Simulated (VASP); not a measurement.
# FeGe: magnetic orders

Aim: compare collinear orders of FeGe. The start is a cell from a database of measured crystal structures.

Main program and level: VASP 6.6.1; LDA, DFT+U (Fe d 2 eV), spin-polarised, from parallel moments; plane waves and PAW (Ge_d, Fe), in the first sound run; inputs show where later runs differ.

The database entry behind the starting cell differs from later determinations by our own check (about 0.2 % short), so it need not match the best structure at ambient conditions.

## Step 1: The structure

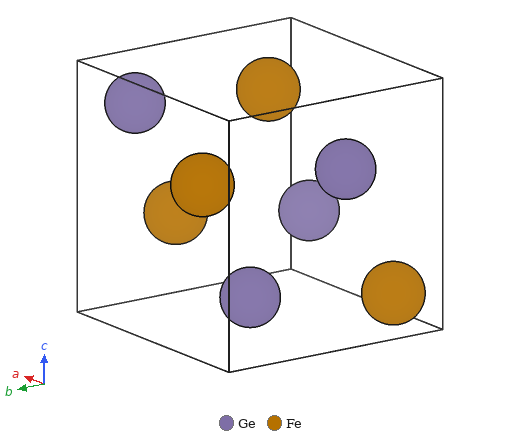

The starting structure, seen from a free direction (germanium purple, iron orange).

## Step 2: Magnetic order, start order fm, signs ++++

Each run starts from other signs of the moments at the same geometry and cutoff; gentle mixing helps it keep them. Any wave vector in a name is a fraction of the reciprocal vectors of the first cell as typed.

The input, INCAR:

```
SYSTEM = FeGe
PREC = Normal
ENCUT = 380
EDIFF = 1E-06
NELM = 150
ISMEAR = 0
SIGMA = 0.05
LREAL = .FALSE.
ALGO = Normal
GGA = CA
NBANDS = 58
ISPIN = 2
MAGMOM = 0 0 0 0 3 3 3 3
LDAU = .TRUE.
LDAUTYPE = 2
LDAUL = -1 2
LDAUU = 0 2
LDAUJ = 0 0
LDAUPRINT = 1
LASPH = .TRUE.
LMAXMIX = 4
LORBIT = 11
LWAVE = .FALSE.
LCHARG = .TRUE.
AMIX = 0.2
BMIX = 1E-04
AMIX_MAG = 0.8
BMIX_MAG = 1E-04
```

The input, POSCAR:

```
FeGe
1.0
    4.6890000000      0.0000000000      0.0000000000
    0.0000000000      4.6890000000      0.0000000000
    0.0000000000      0.0000000000      4.6890000000
Ge Fe
4 4
Direct
    0.1580000000      0.3420000000      0.6580000000
    0.3420000000      0.6580000000      0.1580000000
    0.6580000000      0.1580000000      0.3420000000
    0.8420000000      0.8420000000      0.8420000000
    0.8650000000      0.6350000000      0.3650000000
    0.6350000000      0.3650000000      0.8650000000
    0.3650000000      0.8650000000      0.6350000000
    0.1350000000      0.1350000000      0.1350000000
```

The input, KPOINTS:

```
Automatic mesh
0
Gamma
4 4 4
0 0 0
```

PAW data sets: Ge_d and Fe (LDA family, release 64).

Launch:

```console
> mpirun -np 1 vasp_std
```

The program printed:

```text
[banner, memory and clock lines left out]
running    1 mpi-ranks, on    1 nodes
 distrk:  each k-point on    1 cores,    1 groups
 distr:  one band on    1 cores,    1 groups

 POSCAR found type information on POSCAR GeFe
 POSCAR found :  2 types and       8 ions
 LDA part: xc-table for (Slater(with rela. corr.)+CA(PZ))
 , standard interpolation
 POSCAR, INCAR and KPOINTS ok, starting setup
 FFT: planning ... GRIDC
 FFT: planning ... GRID_SOFT
 FFT: planning ... GRID
 WAVECAR not read
 entering main loop
       N       E                     dE             d eps       ncg     rms          rms(c)
DAV:   1     0.864104567055E+03    0.86410E+03   -0.29732E+04  2978   0.337E+03
DAV:   2     0.125533130339E+03   -0.73857E+03   -0.70175E+03  2552   0.778E+02
DAV:   3    -0.424532649627E+02   -0.16799E+03   -0.15713E+03  2552   0.237E+02
DAV:   4    -0.554317374742E+02   -0.12978E+02   -0.12631E+02  3048   0.773E+01
DAV:   5    -0.557679930748E+02   -0.33626E+00   -0.33502E+00  3008   0.137E+01    0.247E+01
DAV:   6    -0.517769122436E+02    0.39911E+01   -0.18954E+01  3304   0.417E+01    0.108E+01
DAV:   7    -0.514585017133E+02    0.31841E+00   -0.18931E+00  3276   0.147E+01    0.763E+00
DAV:   8    -0.512476379412E+02    0.21086E+00   -0.45198E-01  3400   0.487E+00    0.431E+00
DAV:   9    -0.511939992536E+02    0.53639E-01   -0.25881E-01  3212   0.376E+00    0.986E-01
DAV:  10    -0.511975249892E+02   -0.35257E-02   -0.45460E-02  2762   0.247E+00    0.656E-01
DAV:  11    -0.511976419767E+02   -0.11699E-03   -0.63427E-03  3448   0.857E-01    0.268E-01
DAV:  12    -0.511984339961E+02   -0.79202E-03   -0.39608E-03  2868   0.520E-01    0.155E-01
DAV:  13    -0.511988054601E+02   -0.37146E-03   -0.61389E-04  2906   0.248E-01    0.832E-02
DAV:  14    -0.511989465694E+02   -0.14111E-03   -0.18527E-04  2834   0.899E-02    0.429E-02
DAV:  15    -0.511989915462E+02   -0.44977E-04   -0.51281E-05  3038   0.596E-02    0.254E-02
DAV:  16    -0.511990171485E+02   -0.25602E-04   -0.48361E-05  2674   0.417E-02    0.196E-02
DAV:  17    -0.511990182290E+02   -0.10805E-05   -0.98629E-06  2128   0.278E-02    0.926E-03
DAV:  18    -0.511990193561E+02   -0.11270E-05   -0.15286E-06  1392   0.121E-02    0.564E-03
DAV:  19    -0.511990196730E+02   -0.31696E-06   -0.11895E-06  1596   0.625E-03
   1 F= -.51199020E+02 E0= -.51191391E+02  d E =-.152574E-01  mag=     6.7626
```

Run time: 58 s. Hardware: 1 MPI rank of AMD EPYC 9R14 (Zen 4), shared host; peak memory 0.14 GiB.

The logs omit lines about the potential files and the build; timing stands in the text.

Parts of OUTCAR (step 2):

```text
ion  position               nearest neighbor table
   1  0.158  0.342  0.658-   5 2.38   8 2.44   7 2.44   6 2.44   7 2.64   8 2.64   6 2.64   2 2.90
                             2 2.90   3 2.90   4 2.90   3 2.90   4 2.90
   2  0.342  0.658  0.158-   6 2.38   7 2.44   5 2.44   8 2.44   5 2.64   7 2.64   8 2.64   1 2.90
                             1 2.90   3 2.90   3 2.90   4 2.90   4 2.90
   3  0.658  0.158  0.342-   7 2.38   6 2.44   5 2.44   8 2.44   6 2.64   5 2.64   8 2.64   1 2.90
                             4 2.90   2 2.90   2 2.90   1 2.90   4 2.90
   4  0.842  0.842  0.842-   8 2.38   5 2.44   7 2.44   6 2.44   6 2.64   5 2.64   7 2.64   2 2.90
                             3 2.90   1 2.90   3 2.90   1 2.90   2 2.90
   5  0.865  0.635  0.365-   1 2.38   4 2.44   3 2.44   2 2.44   3 2.64   4 2.64   2 2.64   6 2.87
                             6 2.87   8 2.87   8 2.87   7 2.87   7 2.87
   6  0.635  0.365  0.865-   2 2.38   3 2.44   1 2.44   4 2.44   1 2.64   3 2.64   4 2.64   5 2.87
                             5 2.87   7 2.87   7 2.87   8 2.87   8 2.87
   7  0.365  0.865  0.635-   3 2.38   2 2.44   1 2.44   4 2.44   2 2.64   1 2.64   4 2.64   8 2.87
                             6 2.87   6 2.87   8 2.87   5 2.87   5 2.87
   8  0.135  0.135  0.135-   4 2.38   1 2.44   3 2.44   2 2.44   2 2.64   1 2.64   3 2.64   5 2.87
                             7 2.87   7 2.87   5 2.87   6 2.87   6 2.87

  LATTYP: Found a simple cubic cell.
 ALAT       =     4.6890000000

 Subroutine GETGRP returns: Found 12 space group operations
 (whereof  3 operations were pure point group operations)

The static configuration has the point symmetry C_3 .
 The point group associated with its full space group is T   .

 Found     11 irreducible k-points:

   k-points           NKPTS =     11   k-points in BZ     NKDIM =     11   number of bands    NBANDS=     58

   dimension x,y,z NGX =    24 NGY =   24 NGZ =   24
   dimension x,y,z NGXF=    48 NGYF=   48 NGZF=   48

   ENCUT  =  380.0 eV  27.93 Ry    5.28 a.u.   7.45  7.45  7.45*2*pi/ulx,y,z

   NELECT =      88.0000    total number of electrons

 k-points in reciprocal lattice and weights: Automatic mesh
   0.00000000  0.00000000  0.00000000       0.016
   0.25000000  0.00000000  0.00000000       0.094
   0.50000000  0.00000000  0.00000000       0.047
   0.25000000  0.25000000  0.00000000       0.188
   0.50000000  0.25000000  0.00000000       0.094
  -0.25000000  0.50000000  0.00000000       0.094
   0.50000000  0.50000000  0.00000000       0.047
   0.25000000  0.25000000  0.25000000       0.125
   0.50000000  0.25000000  0.25000000       0.188
   0.50000000  0.50000000  0.25000000       0.094
   0.50000000  0.50000000  0.50000000       0.016

atom =   5  type =  2  l = 2

 onsite density matrix

spin component  1

  0.8454 -0.0214  0.0043  0.0214  0.0073
 -0.0214  0.8454 -0.0084  0.0214  0.0001
  0.0043 -0.0084  0.8344 -0.0041  0.0000
  0.0214  0.0214 -0.0041  0.8454  0.0073
  0.0073  0.0001  0.0000  0.0073  0.8344

spin component  2

  0.5123  0.0667 -0.0101 -0.0667 -0.0142
  0.0667  0.5123  0.0173 -0.0667 -0.0016
 -0.0101  0.0173  0.3836  0.0072  0.0000
 -0.0667 -0.0667  0.0072  0.5123 -0.0158
 -0.0142 -0.0016  0.0000 -0.0158  0.3836

 occupancies and eigenvectors

  o =  0.3770  v =  0.0000  0.0000  0.0000  0.0000  0.0000 -0.1772  0.2319 -0.9356  0.0546 -0.1913      0.0000  0.0000  0.0000  0.0000  0.0000  0.0000  0.0000  0.0000  0.0000  0.0000
  o =  0.3770  v =  0.0000  0.0000  0.0000  0.0000  0.0000  0.1654  0.0708 -0.1913  0.2362  0.9356      0.0000  0.0000  0.0000  0.0000  0.0000  0.0000  0.0000  0.0000  0.0000  0.0000
  o =  0.4522  v =  0.0000  0.0000  0.0000  0.0000  0.0000 -0.4474 -0.3293 -0.0994 -0.7767  0.2798      0.0000  0.0000  0.0000  0.0000  0.0000  0.0000  0.0000  0.0000  0.0000  0.0000
  o =  0.4522  v =  0.0000  0.0000  0.0000  0.0000  0.0000  0.6386 -0.7067 -0.2798 -0.0681 -0.0994      0.0000  0.0000  0.0000  0.0000  0.0000  0.0000  0.0000  0.0000  0.0000  0.0000
  o =  0.6457  v =  0.0000  0.0000  0.0000  0.0000  0.0000  0.5774  0.5774 -0.0000 -0.5774 -0.0000      0.0000  0.0000  0.0000  0.0000  0.0000  0.0000  0.0000  0.0000  0.0000  0.0000
  o =  0.8027  v =  0.5774  0.5774 -0.0000 -0.5774 -0.0000  0.0000  0.0000  0.0000  0.0000  0.0000      0.0000  0.0000  0.0000  0.0000  0.0000  0.0000  0.0000  0.0000  0.0000  0.0000
  o =  0.8314  v =  0.1753  0.0390  0.1547  0.2143 -0.9476  0.0000  0.0000  0.0000  0.0000  0.0000      0.0000  0.0000  0.0000  0.0000  0.0000  0.0000  0.0000  0.0000  0.0000  0.0000
  o =  0.8314  v = -0.1462  0.2249  0.9476  0.0787  0.1547  0.0000  0.0000  0.0000  0.0000  0.0000      0.0000  0.0000  0.0000  0.0000  0.0000  0.0000  0.0000  0.0000  0.0000  0.0000
  o =  0.8698  v = -0.7599  0.2130 -0.0786 -0.5469 -0.2683  0.0000  0.0000  0.0000  0.0000  0.0000      0.0000  0.0000  0.0000  0.0000  0.0000  0.0000  0.0000  0.0000  0.0000  0.0000
  o =  0.8698  v = -0.1928  0.7545 -0.2683  0.5617  0.0786  0.0000  0.0000  0.0000  0.0000  0.0000      0.0000  0.0000  0.0000  0.0000  0.0000  0.0000  0.0000  0.0000  0.0000  0.0000

atom =   6  type =  2  l = 2

 onsite density matrix

spin component  1

  0.8454  0.0214  0.0043 -0.0214  0.0073
  0.0214  0.8454  0.0084  0.0214 -0.0001
  0.0043  0.0084  0.8344  0.0041 -0.0000
 -0.0214  0.0214  0.0041  0.8454 -0.0073
  0.0073 -0.0001 -0.0000 -0.0073  0.8344

spin component  2

  0.5123 -0.0667 -0.0101  0.0667 -0.0142
 -0.0667  0.5123 -0.0173 -0.0667  0.0016
 -0.0101 -0.0173  0.3836 -0.0072  0.0000
  0.0667 -0.0667 -0.0072  0.5123  0.0158
 -0.0142  0.0016  0.0000  0.0158  0.3836

 occupancies and eigenvectors

  o =  0.3770  v =  0.0000  0.0000  0.0000  0.0000  0.0000  0.0687 -0.1670 -0.5896 -0.2357  0.7512      0.0000  0.0000  0.0000  0.0000  0.0000  0.0000  0.0000  0.0000  0.0000  0.0000
  o =  0.3770  v =  0.0000  0.0000  0.0000  0.0000  0.0000 -0.2325 -0.1757 -0.7512  0.0568 -0.5896      0.0000  0.0000  0.0000  0.0000  0.0000  0.0000  0.0000  0.0000  0.0000  0.0000
  o =  0.4522  v =  0.0000  0.0000  0.0000  0.0000  0.0000  0.7009  0.6462 -0.2606 -0.0548 -0.1422      0.0000  0.0000  0.0000  0.0000  0.0000  0.0000  0.0000  0.0000  0.0000  0.0000
  o =  0.4522  v =  0.0000  0.0000  0.0000  0.0000  0.0000 -0.3415  0.4363 -0.1422  0.7778  0.2606      0.0000  0.0000  0.0000  0.0000  0.0000  0.0000  0.0000  0.0000  0.0000  0.0000
  o =  0.6457  v =  0.0000  0.0000  0.0000  0.0000  0.0000  0.5774 -0.5774  0.0000  0.5774  0.0000      0.0000  0.0000  0.0000  0.0000  0.0000  0.0000  0.0000  0.0000  0.0000  0.0000
[...]
-0.0214  0.8454  0.0084 -0.0214 -0.0001
 -0.0043  0.0084  0.8344 -0.0041 -0.0000
 -0.0214 -0.0214 -0.0041  0.8454  0.0073
 -0.0073 -0.0001 -0.0000  0.0073  0.8344

spin component  2

  0.5123  0.0667  0.0101  0.0667  0.0142
  0.0667  0.5123 -0.0173  0.0667  0.0016
  0.0101 -0.0173  0.3836  0.0072  0.0000
  0.0667  0.0667  0.0072  0.5123 -0.0158
  0.0142  0.0016  0.0000 -0.0158  0.3836

 occupancies and eigenvectors

  o =  0.3770  v =  0.0000  0.0000  0.0000  0.0000  0.0000  0.1691 -0.2350 -0.9436  0.0659 -0.1463      0.0000  0.0000  0.0000  0.0000  0.0000  0.0000  0.0000  0.0000  0.0000  0.0000
  o =  0.3770  v =  0.0000  0.0000  0.0000  0.0000  0.0000  0.1737  0.0596  0.1463 -0.2333 -0.9436      0.0000  0.0000  0.0000  0.0000  0.0000  0.0000  0.0000  0.0000  0.0000  0.0000
  o =  0.4522  v =  0.0000  0.0000  0.0000  0.0000  0.0000 -0.3079 -0.4664  0.1544  0.7743 -0.2536      0.0000  0.0000  0.0000  0.0000  0.0000  0.0000  0.0000  0.0000  0.0000  0.0000
  o =  0.4522  v =  0.0000  0.0000  0.0000  0.0000  0.0000  0.7163 -0.6248  0.2536 -0.0915  0.1544      0.0000  0.0000  0.0000  0.0000  0.0000  0.0000  0.0000  0.0000  0.0000  0.0000
  o =  0.6457  v =  0.0000  0.0000  0.0000  0.0000  0.0000  0.5774  0.5774  0.0000  0.5774  0.0000      0.0000  0.0000  0.0000  0.0000  0.0000  0.0000  0.0000  0.0000  0.0000  0.0000
  o =  0.8027  v =  0.5774  0.5774  0.0000  0.5774  0.0000  0.0000  0.0000  0.0000  0.0000  0.0000      0.0000  0.0000  0.0000  0.0000  0.0000  0.0000  0.0000  0.0000  0.0000  0.0000
  o =  0.8314  v = -0.1915 -0.0118  0.0402  0.2033 -0.9593  0.0000  0.0000  0.0000  0.0000  0.0000      0.0000  0.0000  0.0000  0.0000  0.0000  0.0000  0.0000  0.0000  0.0000  0.0000
  o =  0.8314  v = -0.1242  0.2280 -0.9593 -0.1038 -0.0402  0.0000  0.0000  0.0000  0.0000  0.0000      0.0000  0.0000  0.0000  0.0000  0.0000  0.0000  0.0000  0.0000  0.0000  0.0000
  o =  0.8698  v =  0.0624 -0.7080 -0.2513  0.6455  0.1225  0.0000  0.0000  0.0000  0.0000  0.0000      0.0000  0.0000  0.0000  0.0000  0.0000  0.0000  0.0000  0.0000  0.0000  0.0000
  o =  0.8698  v =  0.7814 -0.3366 -0.1225 -0.4448 -0.2513  0.0000  0.0000  0.0000  0.0000  0.0000      0.0000  0.0000  0.0000  0.0000  0.0000  0.0000  0.0000  0.0000  0.0000  0.0000

 average (electrostatic) potential at core
       1 -72.1575       2 -72.1575       3 -72.1575       4 -72.1575       5 -41.6730
       6 -41.6730       7 -41.6730       8 -41.6730

 E-fermi :   7.9584

 spin component 1
 k-point     1 :       0.0000    0.0000    0.0000
  band No.  band energies     occupation
    ...
     43       6.2346      1.00000
     44       6.2346      1.00000
     45       6.7385      1.00000
     46       6.7385      1.00000
     47       6.7385      1.00000
     48       9.1964      0.00000
     49       9.1964      0.00000
     50       9.1964      0.00000
     51      10.2019      0.00000
     52      10.2019      0.00000
    ...

 k-point     2 :       0.2500    0.0000    0.0000
  band No.  band energies     occupation
    ...
     42       5.9329      1.00000
     43       6.0922      1.00000
     44       6.2883      1.00000
     45       6.6156      1.00000
     46       6.6435      1.00000
     47       8.0378      0.01232
     48       8.2081      0.00000
     49       8.5642      0.00000
     50       8.8263      0.00000
     51       9.1308      0.00000
    ...

 k-point     3 :       0.5000    0.0000    0.0000
  band No.  band energies     occupation
    ...
     42       5.8436      1.00000
     43       6.2397      1.00000
     44       6.2397      1.00000
     45       6.5042      1.00000
     46       6.5042      1.00000
     47       8.0227      0.03437
     48       8.0227      0.03437
     49       8.1370      0.00000
     50       8.1370      0.00000
     51      11.1064      0.00000
    ...

 k-point     4 :       0.2500    0.2500    0.0000
  band No.  band energies     occupation
    ...
     43       6.0014      1.00000
     44       6.2123      1.00000
     45       6.5193      1.00000
     46       6.7230      1.00000
     47       7.8016      1.00000
     48       8.1244      0.00000
     49       8.7087      0.00000
     50       9.1711      0.00000
     51       9.4306      0.00000
     52      10.2007      0.00000
    ...

 k-point     5 :       0.5000    0.2500    0.0000
  band No.  band energies     occupation
    ...
     44       6.1041      1.00000
     45       6.5188      1.00000
     46       6.5188      1.00000
     47       7.7544      1.00000
     48       7.7544      1.00000
     49       9.2761      0.00000
     50       9.2761      0.00000
     51       9.6814      0.00000
     52       9.6814      0.00000
     53      10.9863      0.00000
    ...

 k-point     6 :      -0.2500    0.5000    0.0000
  band No.  band energies     occupation
    ...
     44       6.1355      1.00000
     45       6.5758      1.00000
     46       6.5758      1.00000
     47       7.9072      0.92622
     48       7.9072      0.92622
     49       9.1387      0.00000
     50       9.1387      0.00000
     51       9.7301      0.00000
     52       9.7301      0.00000
     53      10.8694      0.00000
    ...

  Total       -6.1223158     -6.1223158     -6.1223158      0.0000000     -0.0000000     -0.0000000
  in kB      -95.1449215    -95.1449215    -95.1449215      0.0000000     -0.0000000     -0.0000000
  external PRESSURE =     -95.1449215 kB  Pullay stress =       0.0000000 kB

  energy-cutoff  :      380.00
  volume of cell :      103.10
      direct lattice vectors                 reciprocal lattice vectors
     4.689000000  0.000000000  0.000000000     0.213265089  0.000000000  0.000000000
     0.000000000  4.689000000  0.000000000     0.000000000  0.213265089  0.000000000
     0.000000000  0.000000000  4.689000000     0.000000000  0.000000000  0.213265089

 POSITION                                       TOTAL-FORCE (eV/Angst)
 -----------------------------------------------------------------------------------
      0.74086      1.60364      3.08536        -0.092245      0.092245     -0.092245
      1.60364      3.08536      0.74086         0.092245     -0.092245     -0.092245
      3.08536      0.74086      1.60364        -0.092245     -0.092245      0.092245
      3.94814      3.94814      3.94814         0.092245      0.092245      0.092245
      4.05599      2.97751      1.71149         0.062356     -0.062356      0.062356
      2.97751      1.71149      4.05599        -0.062356      0.062356      0.062356
      1.71149      4.05599      2.97751         0.062356      0.062356     -0.062356
      0.63301      0.63301      0.63301        -0.062356     -0.062356     -0.062356
 -----------------------------------------------------------------------------------
    total drift:                                0.000001      0.000001     -0.000000

  FREE ENERGIE OF THE ION-ELECTRON SYSTEM (eV)
  ---------------------------------------------------
  free  energy   TOTEN  =       -51.1990196730 eV

  energy  without entropy=      -51.1837622721  energy(sigma->0) =      -51.19139097

 total charge
# of ion       s       p       d       tot
------------------------------------------
    1        1.140   1.242  10.104  12.486
    2        1.140   1.242  10.104  12.486
    3        1.140   1.242  10.104  12.486
    4        1.140   1.242  10.104  12.486
    5        0.379   0.490   6.477   7.347
    6        0.379   0.490   6.477   7.347
    7        0.379   0.490   6.477   7.347
    8        0.379   0.490   6.477   7.347
--------------------------------------------------
tot          6.077   6.927  66.325  79.328

 magnetization (x)
# of ion       s       p       d       tot
------------------------------------------
    1       -0.007  -0.103  -0.011  -0.120
    2       -0.007  -0.103  -0.011  -0.120
    3       -0.007  -0.103  -0.011  -0.120
    4       -0.007  -0.103  -0.011  -0.120
    5       -0.003  -0.013   1.901   1.886
    6       -0.003  -0.013   1.901   1.886
    7       -0.003  -0.013   1.901   1.886
    8       -0.003  -0.013   1.901   1.886
--------------------------------------------------
tot         -0.038  -0.462   7.562   7.062

[... 6 further parts left out ...]
```

The magnetic state follows from one typed start and may not be the lowest. The k-mesh is coarse for a metal. A U on the itinerant d states of such a compound is hard to justify; it moves the bands at the Fermi level and favours large moments.

This step gave:

```
electronic cycles                                 : 19
electrons                                         : 88
free energy (TOTEN)                               : -51.1990 eV
energy at zero smearing                           : -51.1914 eV
Fermi energy                                      : 7.958 eV
moment of the cell, from the last line of the log : 6.76 μB
metallic                                          : yes
```

Spin moment in the PAW sphere by atom:

| atom | spin moment in the PAW sphere (μB) |
| --- | --- |
| Ge1 | -0.12 |
| Ge2 | -0.12 |
| Ge3 | -0.12 |
| Ge4 | -0.12 |
| Fe5 | 1.89 |
| Fe6 | 1.89 |
| Fe7 | 1.89 |
| Fe8 | 1.89 |

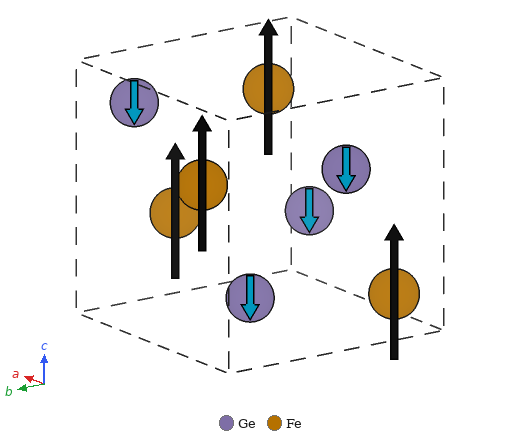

Spin moment in the PAW sphere as arrows, the longest 1.89 μB. Up and down stand for the sign. Arrows give size and sign along the axis of quantisation, drawn up and down the page. Each arrow also spans its atom, so small moments look longer than they are. The two directions have two colours.

Force by atom:

| atom | x (eV/Å) | y (eV/Å) | z (eV/Å) | size |
| --- | --- | --- | --- | --- |
| Ge1 | -0.092 | 0.092 | -0.092 | 0.160 |
| Ge2 | 0.092 | -0.092 | -0.092 | 0.160 |
| Ge3 | -0.092 | -0.092 | 0.092 | 0.160 |
| Ge4 | 0.092 | 0.092 | 0.092 | 0.160 |
| Fe5 | 0.062 | -0.062 | 0.062 | 0.108 |
| Fe6 | -0.062 | 0.062 | 0.062 | 0.108 |
| Fe7 | 0.062 | 0.062 | -0.062 | 0.108 |
| Fe8 | -0.062 | -0.062 | -0.062 | 0.108 |

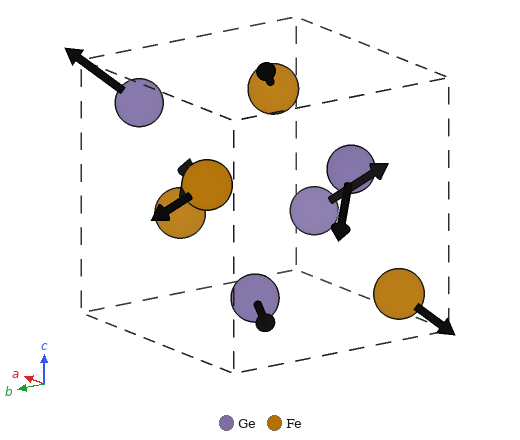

Force as arrows, the longest 0.160 eV/Å.

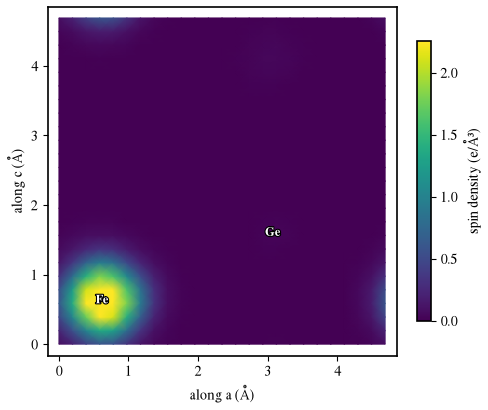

Spin density in the ac plane at fractional y = 0.135, with atoms of Ge and Fe within 0.2 Å of it.

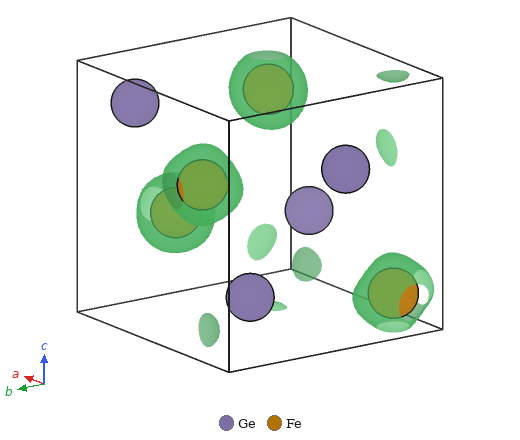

Surface of spin density = 0.35 e/Å³, which holds about 70 % of the integral of its size.

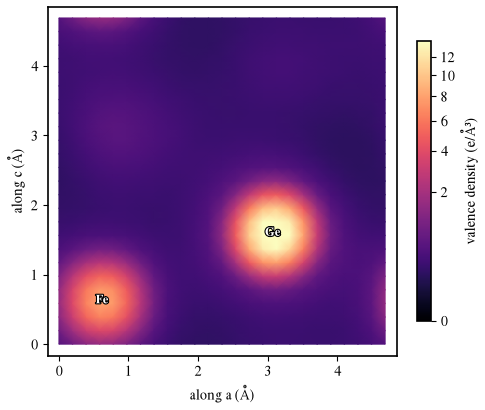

Valence density in the ac plane at fractional y = 0.135, with atoms of Ge and Fe within 0.2 Å of it. It is the smooth field of the valence electrons, not physical close to the nuclei. The colour scale is stretched toward low values.

The largest moment at the end is 1.89 μB, and the moments of the cell sum to 6.76 μB.

(Part 1 of 3 ends here.)

[Lines on the potential files, build, host, timing and source positions are cut from VASP's logs without a mark.]

[Logs are printed without paths, hosts, clocks, repeated set-up lines and the standing remarks that a program may print on its own settings, such as how far it seeks lower states.]

[Hosts, paths, dates, database ids (printed as entryN), source tags and the programs' standing remarks are cut or masked in the printed files.]

[Runs that stopped without an error message from VASP are left out.]

[In band tables of VASP the shares of atoms and orbitals are scaled to a sum of 1 inside the atoms' spheres.]
